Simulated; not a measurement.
# SnO₂: band edges and thermopower

SnO₂ (space group R3̄m, No. 166); a = 3.211 Å and c = 13.240 Å. Bands from the unnamed code (r²SCAN, 12 × 12 × 12 k-points) were interpolated to a fine mesh. The curves assume rigid bands and one relaxation time τ for all carriers. The cell was relaxed with PBEsol.

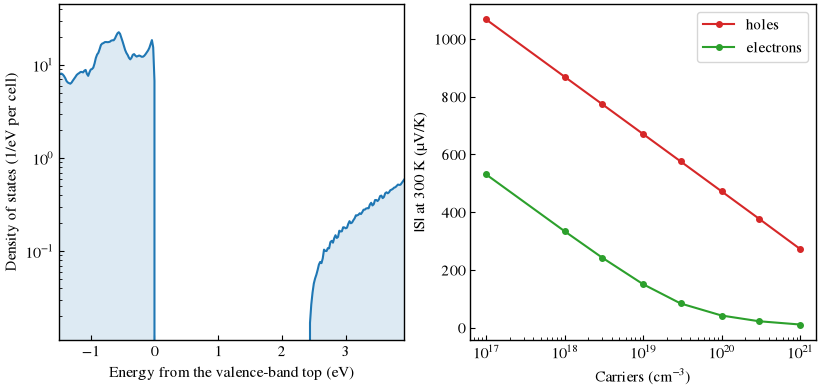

The computed gap is 2.43 eV; gaps from r²SCAN are as a rule too small. Within 0.3 eV of the edges of the gap the cell has 4.2 states below and 0.021 above, both spins counted. Where an edge holds more states, the same number of carriers leaves the Fermi level further out of the band, so |S| is larger for holes: 472 against 42 µV/K for electrons at 10²⁰ cm⁻³. The bands have no spin–orbit coupling, which in a crystal with Sn shifts and splits the band edges somewhat. This is not the usual form of SnO₂, which has the space group P4₂/mnm.

Wall times in the study that this comes from, which may hold more runs than are used here (unnamed code, r2SCAN, SnO2, 12 atoms, k-mesh 6×6×6, cutoff 600 eV), all on 4 threads of Arm Neoverse V1, shared host:

| run | dense mesh | runs | wall time |
| --- | --- | --- | --- |
| SCF | – | 1 | 18 s |
| SCF, dense-mesh levels and bands, from a saved state | 12×12×12 | 1 | 77 s |
| SCF and states at listed k-points, from a saved state | – | 3 | 17 to 62 s each |

Each time is that of one step. Some steps read the files of earlier runs, which need not all be listed here.
